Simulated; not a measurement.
# ScF3 (R-3c): the host for defect calculations, part 2 of 3

Aim: the runs on the perfect crystal ScF3 (R-3c) that a defect calculation needs first.

Plane-wave PAW DFT, LDA; relaxation of the host's cell and atoms (the session's first sound run).

So far: Starting point; Host cell relaxation; Primitive cell on a dense mesh.

## Step 4: Self-consistent run

This step: plane-wave PAW DFT, LDA; single point of the defect-free supercell, a test of its k-points.

System of this step: ScF3 (R-3c). The cell holds 64 atoms: 16 Sc and 48 F. Its edges and angles: a = 11.235 Å, b = 11.235 Å, c = 11.235 Å, α = 60.0°, β = 60.0°, γ = 60.0°.

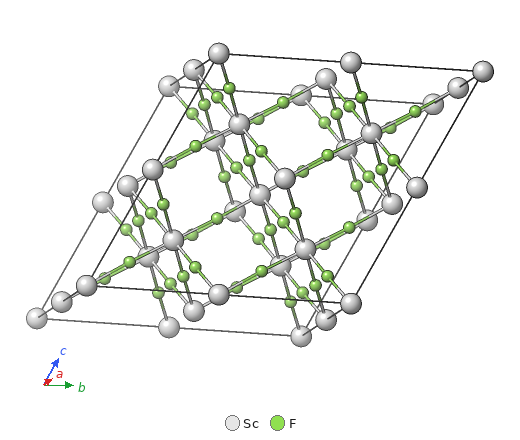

The cell of this step (scandium white, fluorine green). Bonds to atoms that aren't drawn are left out. Some periodic images of atoms are drawn too.

pristine.sampling/input.yaml reads:

```yaml
crystal:
  lattice:
    - [5.6186340254, 3.2439198999, 9.1725937609]
    - [-5.6186340254, 3.2439198999, 9.1725937609]
    - [0.0, -6.4878397012, 9.1725937958]
  atoms:
    - { symbol: Sc, position: [0.25, 0.25, 0.25] }
    - { symbol: Sc, position: [0.0, 0.0, 0.0] }
    - { symbol: F, position: [0.3715965122, 0.125, 0.3784034878] }
    - { symbol: F, position: [0.125, 0.3784034878, 0.3715965122] }
    - { symbol: F, position: [0.3784034878, 0.3715965122, 0.125] }
    - { symbol: F, position: [0.1284034878, 0.375, 0.1215965122] }
    - { symbol: F, position: [0.375, 0.1215965122, 0.1284034878] }
    - { symbol: F, position: [0.1215965122, 0.1284034878, 0.375] }
    - { symbol: Sc, position: [0.25, 0.25, 0.75] }
    - { symbol: Sc, position: [0.0, 0.0, 0.5] }
    - { symbol: F, position: [0.3715965122, 0.125, 0.8784034878] }
    - { symbol: F, position: [0.125, 0.3784034878, 0.8715965122] }
    - { symbol: F, position: [0.3784034878, 0.3715965122, 0.625] }
    - { symbol: F, position: [0.1284034878, 0.375, 0.6215965122] }
    - { symbol: F, position: [0.375, 0.1215965122, 0.6284034878] }
    - { symbol: F, position: [0.1215965122, 0.1284034878, 0.875] }
    - { symbol: Sc, position: [0.25, 0.75, 0.25] }
    - { symbol: Sc, position: [0.0, 0.5, 0.0] }
    - { symbol: F, position: [0.3715965122, 0.625, 0.3784034878] }
    - { symbol: F, position: [0.125, 0.8784034878, 0.3715965122] }
    - { symbol: F, position: [0.3784034878, 0.8715965122, 0.125] }
    - { symbol: F, position: [0.1284034878, 0.875, 0.1215965122] }
    - { symbol: F, position: [0.375, 0.6215965122, 0.1284034878] }
    - { symbol: F, position: [0.1215965122, 0.6284034878, 0.375] }
    - { symbol: Sc, position: [0.25, 0.75, 0.75] }
    - { symbol: Sc, position: [0.0, 0.5, 0.5] }
    - { symbol: F, position: [0.3715965122, 0.625, 0.8784034878] }
    - { symbol: F, position: [0.125, 0.8784034878, 0.8715965122] }
    - { symbol: F, position: [0.3784034878, 0.8715965122, 0.625] }
    - { symbol: F, position: [0.1284034878, 0.875, 0.6215965122] }
    - { symbol: F, position: [0.375, 0.6215965122, 0.6284034878] }
    - { symbol: F, position: [0.1215965122, 0.6284034878, 0.875] }
    - { symbol: Sc, position: [0.75, 0.25, 0.25] }
    - { symbol: Sc, position: [0.5, 0.0, 0.0] }
    - { symbol: F, position: [0.8715965122, 0.125, 0.3784034878] }
    - { symbol: F, position: [0.625, 0.3784034878, 0.3715965122] }
    - { symbol: F, position: [0.8784034878, 0.3715965122, 0.125] }
    - { symbol: F, position: [0.6284034878, 0.375, 0.1215965122] }
    - { symbol: F, position: [0.875, 0.1215965122, 0.1284034878] }
    - { symbol: F, position: [0.6215965122, 0.1284034878, 0.375] }
    - { symbol: Sc, position: [0.75, 0.25, 0.75] }
    - { symbol: Sc, position: [0.5, 0.0, 0.5] }
    - { symbol: F, position: [0.8715965122, 0.125, 0.8784034878] }
    - { symbol: F, position: [0.625, 0.3784034878, 0.8715965122] }
    - { symbol: F, position: [0.8784034878, 0.3715965122, 0.625] }
    - { symbol: F, position: [0.6284034878, 0.375, 0.6215965122] }
    - { symbol: F, position: [0.875, 0.1215965122, 0.6284034878] }
    - { symbol: F, position: [0.6215965122, 0.1284034878, 0.875] }
    - { symbol: Sc, position: [0.75, 0.75, 0.25] }
    - { symbol: Sc, position: [0.5, 0.5, 0.0] }
    - { symbol: F, position: [0.8715965122, 0.625, 0.3784034878] }
    - { symbol: F, position: [0.625, 0.8784034878, 0.3715965122] }
    - { symbol: F, position: [0.8784034878, 0.8715965122, 0.125] }
    - { symbol: F, position: [0.6284034878, 0.875, 0.1215965122] }
    - { symbol: F, position: [0.875, 0.6215965122, 0.1284034878] }
    - { symbol: F, position: [0.6215965122, 0.6284034878, 0.375] }
    - { symbol: Sc, position: [0.75, 0.75, 0.75] }
    - { symbol: Sc, position: [0.5, 0.5, 0.5] }
    - { symbol: F, position: [0.8715965122, 0.625, 0.8784034878] }
    - { symbol: F, position: [0.625, 0.8784034878, 0.8715965122] }
    - { symbol: F, position: [0.8784034878, 0.8715965122, 0.625] }
    - { symbol: F, position: [0.6284034878, 0.875, 0.6215965122] }
    - { symbol: F, position: [0.875, 0.6215965122, 0.6284034878] }
    - { symbol: F, position: [0.6215965122, 0.6284034878, 0.875] }
basis:
  ecutwfc: 420
  xc_grid: 2
hamiltonian:
  xc: lda
kpoints:
  mp_grid: { grid: [1, 1, 1] }
scf:
  occupations: { method: fermi_dirac, width: 0.01 }
  max_iter: 80
```

Run with:

```sh
$ dft run input.yaml --threads 4 --pin off --max-ram 7536MiB --backend cpu --events-out ev --progress --plain --runs-dir out
```

Numbers of over 12 decimals in the logs are rounded to 6 here.

Log:

```text
[...]
Crystal: 64 atoms, lattice volume = 1003.100 Å³
Basis set: ecut = 420 eV, 19603 PW (Γ), exchange–correlation on 160×160×160 points (8 copies of the dense FFT grid, shifted against one another)
Bands: 320, of which v1, the nominal top of the filled ones, is band 256 counted from 1 (255 counted from 0)
Symmetry: 96 space group operations
[...]
k-points: 1
[...]
SCF iter   1: F=—  HF=-71645.404029 eV  |F-HF|=—  |Δ(HF+E_count)|=         —  Δρ=1.81e-2  dr2=2.34e0  ethr=1.77e-3  ⟨swp⟩=4.0  Hψ=1106  notcnv=0  defer=11
[...]
SCF iter   7: F=-71644.752645 eV  HF=-71644.752645 eV  |F-HF|=1.02e-7  |Δ(HF+E_count)|=   2.49e-6  Δρ=1.87e-6  dr2=4.05e-8  ethr=1.95e-10  ⟨swp⟩=2.0  Hψ=557  notcnv=0
SCF 1 converged in 7 iterations: F = -71644.752645 eV  dr2 = 4.05e-8
[...]
SCF converged after 7 iterations
Free energy (F): -71644.752645 eV
[...]
Internal energy: -71644.752645 eV  (E = F + TS)
E sigma→0 (E₀):  -71644.752645 eV
Fermi energy:    2.807184 eV
[...]
```

Run time: 2.7 s. Hardware: 4 threads of Intel Xeon 6975P-C (Granite Rapids), shared host; peak memory 1.2 GiB.

Numbers from this step:

* energy over dense mesh: 0.001676 eV/atom

## Step 5: Defect free supercell relaxed from its symmetric sites

This cell, the one that will hold the defects, is built from the relaxed host. Its coarser k-points can move the atoms a little, so it is relaxed from the symmetric sites, as the reference for the test of stability.

This step: plane-wave PAW DFT, LDA; relaxation of the defect-free supercell from its symmetric sites.

pristine.symmetric/input.yaml, as its differences from pristine.sampling/input.yaml of step 4:

```diff
@@ -80 +80,12 @@
   max_iter: 80
+output:
+  forces: true
+relax:
+  f_tol: 0.01
+  max_steps: 60
+  escape_saddle: false
+checkpoint:
+  write: "../pristine.symmetric.run"
+  compress: false
+  write_wavefunctions: false
+  write_every: 100000
```

Log:

```text
[...]
Crystal: 64 atoms, lattice volume = 1003.100 Å³
Basis set: ecut = 420 eV, 19603 PW (Γ), exchange–correlation on 160×160×160 points (8 copies of the dense FFT grid, shifted against one another)
Bands: 320, of which v1, the nominal top of the filled ones, is band 256 counted from 1 (255 counted from 0)
Symmetry: 96 space group operations
[...]
k-points: 1
[...]
SCF iter   1: F=—  HF=-71645.404030 eV  |F-HF|=—  |Δ(HF+E_count)|=         —  Δρ=1.81e-2  dr2=2.34e0  ethr=1.77e-3  ⟨swp⟩=4.0  Hψ=1106  notcnv=0  defer=11
[...]
SCF iter   6: F=-71644.752645 eV  HF=-71644.752643 eV  |F-HF|=2.46e-6  |Δ(HF+E_count)|=   2.87e-5  Δρ=7.07e-6  dr2=1.06e-6  ethr=4.88e-10  ⟨swp⟩=3.0  Hψ=820  notcnv=0
SCF 1 converged in 6 iterations: F = -71644.752645 eV  dr2 = 1.06e-6
[...]
relax step   1: F+E_penalty+E_count = -71644.75264503 eV  Δ(F+E_penalty+E_count) = +0.000e0 eV  max|allowed force component| = 7.595e-4 eV/Å  Δτ_max = 0.0000 Å  (6 SCF iters, dr2 threshold 2.50e-6 eV, accepted)
[...]
SCF iter   4: F=-71644.752645 eV  HF=-71644.752645 eV  |F-HF|=3.35e-10  |Δ(HF+E_count)|=   1.67e-8  Δρ=6.05e-7  dr2=2.16e-9  ethr=1.95e-11  ⟨swp⟩=4.0  Hψ=805  notcnv=0
SCF 2 converged in 4 iterations: F = -71644.752645 eV  dr2 = 2.16e-9
relax step   2: F+E_penalty+E_count = -71644.75264518 eV  Δ(F+E_penalty+E_count) = -1.481e-7 eV  max|allowed force component| = 7.587e-4 eV/Å  Δτ_max = 0.0000 Å  (4 SCF iters, accepted)
SCF converged after 4 iterations
Free energy (F): -71644.752645 eV
[...]
Internal energy: -71644.752645 eV  (E = F + TS)
E sigma→0 (E₀):  -71644.752645 eV
Fermi energy:    2.807155 eV
[...]
--- Forces (eV/Å), atoms counted from 1 ---
  atom   1  Sc     0.00000000     0.00000000     0.00000000
  atom   2  Sc    -0.00000000     0.00000000     0.00000000
  atom   3  F     -0.00037936    -0.00065707     0.00000000
  atom   4  F     -0.00037936     0.00065707    -0.00000000
  atom   5  F      0.00075872     0.00000000     0.00000000
  atom   6  F      0.00037936     0.00065707    -0.00000000
  atom   7  F      0.00037936    -0.00065707     0.00000000
  atom   8  F     -0.00075872    -0.00000000    -0.00000000
  atom   9  Sc     0.00000000     0.00000000     0.00000000
  atom  10  Sc     0.00000000    -0.00000000     0.00000000
  atom  11  F     -0.00037936    -0.00065707     0.00000000
  atom  12  F     -0.00037936     0.00065707    -0.00000000
  atom  13  F      0.00075872     0.00000000     0.00000000
  atom  14  F      0.00037936     0.00065707    -0.00000000
  atom  15  F      0.00037936    -0.00065707     0.00000000
  atom  16  F     -0.00075872    -0.00000000     0.00000000
  atom  17  Sc     0.00000000     0.00000000    -0.00000000
  atom  18  Sc    -0.00000000     0.00000000     0.00000000
  atom  19  F     -0.00037936    -0.00065707     0.00000000
  atom  20  F     -0.00037936     0.00065707    -0.00000000
  atom  21  F      0.00075872     0.00000000     0.00000000
  atom  22  F      0.00037936     0.00065707    -0.00000000
  atom  23  F      0.00037936    -0.00065707     0.00000000
  atom  24  F     -0.00075872     0.00000000    -0.00000000
  atom  25  Sc     0.00000000    -0.00000000    -0.00000000
  atom  26  Sc     0.00000000    -0.00000000     0.00000000
  atom  27  F     -0.00037936    -0.00065707     0.00000000
  atom  28  F     -0.00037936     0.00065707    -0.00000000
  atom  29  F      0.00075872     0.00000000    -0.00000000
  atom  30  F      0.00037936     0.00065707    -0.00000000
  atom  31  F      0.00037936    -0.00065707     0.00000000
  atom  32  F     -0.00075872    -0.00000000    -0.00000000
  atom  33  Sc     0.00000000    -0.00000000    -0.00000000
  atom  34  Sc    -0.00000000    -0.00000000     0.00000000
  atom  35  F     -0.00037936    -0.00065707     0.00000000
  atom  36  F     -0.00037936     0.00065707    -0.00000000
  atom  37  F      0.00075872    -0.00000000     0.00000000
  atom  38  F      0.00037936     0.00065707    -0.00000000
  atom  39  F      0.00037936    -0.00065707     0.00000000
  atom  40  F     -0.00075872     0.00000000    -0.00000000
[...]
atom  53  F      0.00075872     0.00000000    -0.00000000
  atom  54  F      0.00037936     0.00065707    -0.00000000
  atom  55  F      0.00037936    -0.00065707     0.00000000
  atom  56  F     -0.00075872    -0.00000000     0.00000000
  atom  57  Sc     0.00000000    -0.00000000     0.00000000
  atom  58  Sc    -0.00000000    -0.00000000    -0.00000000
  atom  59  F     -0.00037936    -0.00065707     0.00000000
  atom  60  F     -0.00037936     0.00065707    -0.00000000
  atom  61  F      0.00075872    -0.00000000    -0.00000000
  atom  62  F      0.00037936     0.00065707    -0.00000000
  atom  63  F      0.00037936    -0.00065707     0.00000000
  atom  64  F     -0.00075872    -0.00000000    -0.00000000
  max |Σ_I F_I| component: 9.76e-19 eV/Å
--- Relaxed structure (2 steps of the walk, 2 accepted, 0 SCFs on fresh bases) ---
  F+E_penalty+E_count = -71644.75264518 eV   max|allowed force component| = 7.587e-4 eV/Å
  atoms:
    - { symbol: Sc, position: [0.250000, 0.250000, 0.250000] }
    - { symbol: Sc, position: [0.0, 0.0, 0.0] }
    - { symbol: F, position: [0.371597, 0.125000, 0.3784034878] }
    - { symbol: F, position: [0.125000, 0.378403, 0.3715965122] }
    - { symbol: F, position: [0.3784034878, 0.371597, 0.125] }
    - { symbol: F, position: [0.1284034878, 0.375, 0.121597] }
    - { symbol: F, position: [0.375000, 0.121597, 0.1284034878] }
    - { symbol: F, position: [0.121597, 0.128403, 0.375] }
    - { symbol: Sc, position: [0.250000, 0.250000, 0.75] }
    - { symbol: Sc, position: [-2.7755575615628914e-17, -2.7755575615628914e-17, 0.5] }
    - { symbol: F, position: [0.371597, 0.125000, 0.878403] }
    - { symbol: F, position: [0.125000, 0.378403, 0.871597] }
    - { symbol: F, position: [0.378403, 0.371597, 0.625] }
    - { symbol: F, position: [0.128403, 0.375000, 0.6215965122] }
    - { symbol: F, position: [0.375000, 0.121597, 0.6284034878] }
    - { symbol: F, position: [0.121597, 0.128403, 0.875] }
    - { symbol: Sc, position: [0.25, 0.750000, 0.25] }
    - { symbol: Sc, position: [0.0, 0.500000, -2.7755575615628914e-17] }
    - { symbol: F, position: [0.371597, 0.625, 0.3784034878] }
    - { symbol: F, position: [0.125, 0.878403, 0.371597] }
    - { symbol: F, position: [0.378403, 0.871597, 0.125000] }
    - { symbol: F, position: [0.128403, 0.875000, 0.121597] }
    - { symbol: F, position: [0.375000, 0.621597, 0.128403] }
    - { symbol: F, position: [0.121597, 0.6284034878, 0.375] }
    - { symbol: Sc, position: [0.250000, 0.750000, 0.75] }
    - { symbol: Sc, position: [-1.1102230246251565e-16, 0.500000, 0.500000] }
    - { symbol: F, position: [0.371597, 0.625000, 0.878403] }
    - { symbol: F, position: [0.125000, 0.878403, 0.871597] }
    - { symbol: F, position: [0.378403, 0.871597, 0.625000] }
    - { symbol: F, position: [0.128403, 0.875000, 0.621597] }
    - { symbol: F, position: [0.375000, 0.621597, 0.6284034878] }
    - { symbol: F, position: [0.121597, 0.6284034878, 0.875] }
    - { symbol: Sc, position: [0.750000, 0.25, 0.25] }
    - { symbol: Sc, position: [0.500000, 0.0, -2.7755575615628914e-17] }
    - { symbol: F, position: [0.8715965122, 0.125000, 0.3784034878] }
    - { symbol: F, position: [0.625000, 0.378403, 0.371597] }
    - { symbol: F, position: [0.878403, 0.371597, 0.125000] }
    - { symbol: F, position: [0.628403, 0.375000, 0.121597] }
    - { symbol: F, position: [0.875000, 0.1215965122, 0.128403] }
    - { symbol: F, position: [0.621597, 0.128403, 0.375] }
    - { symbol: Sc, position: [0.750000, 0.250000, 0.75] }
    - { symbol: Sc, position: [0.500000, -1.1102230246251565e-16, 0.500000] }
    - { symbol: F, position: [0.871597, 0.125000, 0.878403] }
    - { symbol: F, position: [0.625000, 0.378403, 0.871597] }
    - { symbol: F, position: [0.878403, 0.371597, 0.625000] }
    - { symbol: F, position: [0.628403, 0.375000, 0.621597] }
    - { symbol: F, position: [0.875000, 0.1215965122, 0.6284034878] }
    - { symbol: F, position: [0.621597, 0.1284034878, 0.875] }
    - { symbol: Sc, position: [0.75, 0.75, 0.25] }
    - { symbol: Sc, position: [0.500000, 0.500000, -5.551115123125783e-17] }
    - { symbol: F, position: [0.871597, 0.625000, 0.378403] }
    - { symbol: F, position: [0.625000, 0.878403, 0.371597] }
    - { symbol: F, position: [0.878403, 0.871597, 0.125] }
    - { symbol: F, position: [0.628403, 0.875000, 0.121597] }
    - { symbol: F, position: [0.875000, 0.621597, 0.128403] }
    - { symbol: F, position: [0.621597, 0.6284034878, 0.375000] }
    - { symbol: Sc, position: [0.750000, 0.750000, 0.75] }
    - { symbol: Sc, position: [0.500000, 0.500000, 0.500000] }
    - { symbol: F, position: [0.871597, 0.625000, 0.878403] }
    - { symbol: F, position: [0.625000, 0.878403, 0.871597] }
    - { symbol: F, position: [0.878403, 0.871597, 0.625] }
    - { symbol: F, position: [0.628403, 0.875000, 0.6215965122] }
    - { symbol: F, position: [0.875000, 0.621597, 0.628403] }
    - { symbol: F, position: [0.621597, 0.6284034878, 0.875000] }
```

The job ended after 4.6 s (4 threads; peak memory 1.2 GiB; 16 s of CPU time).

Hardly anything moved in the relaxation; the energy changed by under 0.2 meV an atom.

[end of part 2 of 3]

[Logs are printed without paths, hosts, clocks, repeated set-up lines and the standing remarks that a program may print on its own settings, such as how far it seeks lower states.]

[Hosts, paths, dates, database ids (printed as entryN), source tags and the programs' standing remarks are cut or masked in the printed files.]

[Runs of the host that timed out are not shown.]

[For some hosts the program warned that the k-mesh of the response run may be too coarse for force constants and the static dielectric constant; such warnings are not always shown.]
